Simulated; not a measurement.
# Single-point calculation, with input and output: C$_{3}$Nb$_{3}$

C$_{3}$Nb$_{3}$, multiplicity 2, computed with UHF/STO-3G.

The geometry comes from this level: PBE0-D4/def2-SVP.

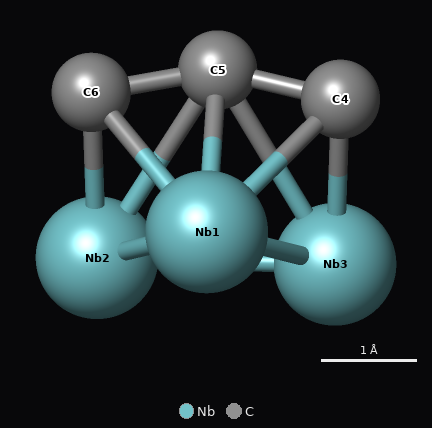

*The structure as given in the input (ball-and-stick view, seen at a tilt; atoms are numbered from 1 in the order of the input). Sticks mark near contacts.*

### Input
```yaml
crystal:
  periodic: [false, false, false]
  atoms:
    - {symbol: Nb, position_ang: [1.331997, -0.021872, 0.543803]}
    - {symbol: Nb, position_ang: [-0.711023, -1.257170, 1.017486]}
    - {symbol: Nb, position_ang: [0.237922, -1.169449, -1.302838]}
    - {symbol: C, position_ang: [0.309081, 0.813391, -1.263326]}
    - {symbol: C, position_ang: [-0.483438, 0.913542, -0.163057]}
    - {symbol: C, position_ang: [-0.684549, 0.721569, 1.167922]}
basis:
  gaussian: {orbitals: STO-3G}
magnetization: {spin_polarized: true, initial_magnetization: 1}
hamiltonian: {xc: hf}
scf: {omitted_lower_state_checks: [starts]}
output: {orbitals: {seedname: orbitals}}
```

Hardware: 4 threads of Arm Neoverse V2, 23 GiB of memory available, shared host.

Command:
```bash
dft run in.yaml --threads 4 --pin off --events-out ev --progress --plain --max-ram 4787MiB
```

### Output
```
Functional definition: HF
  name "HF"
  cite "Fock, Z. Phys. 61, 126 (1930) doi:10.1007/BF01340294"
  parent pbe
  exchange = exact_x
  correlation = 0
these checks for a lower state are left out or cut short: starts
1233 factors; integrals over basis functions are off by at most 1.2e-4 eV
mean field evaluation 1: about -306393.5492 eV, gradient 1.8e1 eV
mean field evaluation 2: about -306393.7411 eV, gradient 1.8e1 eV
mean field evaluation 4: about -306396.8692 eV, gradient 7.5e0 eV
mean field evaluation 8: about -306397.6024 eV, gradient 7.4e-1 eV
mean field evaluation 16: about -306399.6068 eV, gradient 1.1e0 eV
mean field -306399.77018085 eV, -11259.9838689226 hartree, gradient 2.0e-5 eV, S^2 4.101844; 0 other end points of the search recorded, 0 dependent functions left out
reference -306399.77018085 eV, -11259.9838689226 hartree; 71, 70 occupied and 25, 26 virtual orbitals, 1233 factors
Total energy: -306399.77018085 eV, -11259.9838689226 hartree
Checks for a lower state left out: starts
```

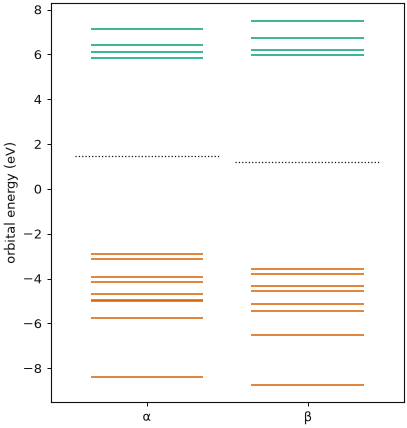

*Orbital energies near the frontier for α and β spins; the dotted line parts filled from empty levels, and levels within 0.02 eV of each other stand side by side.*

α: highest filled −2.89 eV, lowest empty 5.82 eV, 8.71 eV apart; β: highest filled −3.57 eV, lowest empty 5.98 eV, 9.55 eV apart.

### Summary

```tsv
quantity	value
outcome	converged
total energy	−306399.7702 eV
⟨S²⟩	4.102
SCF solution under orbital rotations	stable
HOMO (either spin)	−2.89 eV
LUMO (either spin)	5.82 eV
wall time	6.5 s (CPU time 25 s)
peak memory	0.46 GiB
```

### Notes

⟨S²⟩ is 4.10 against 0.75 for a pure state: the solution is spin-contaminated.
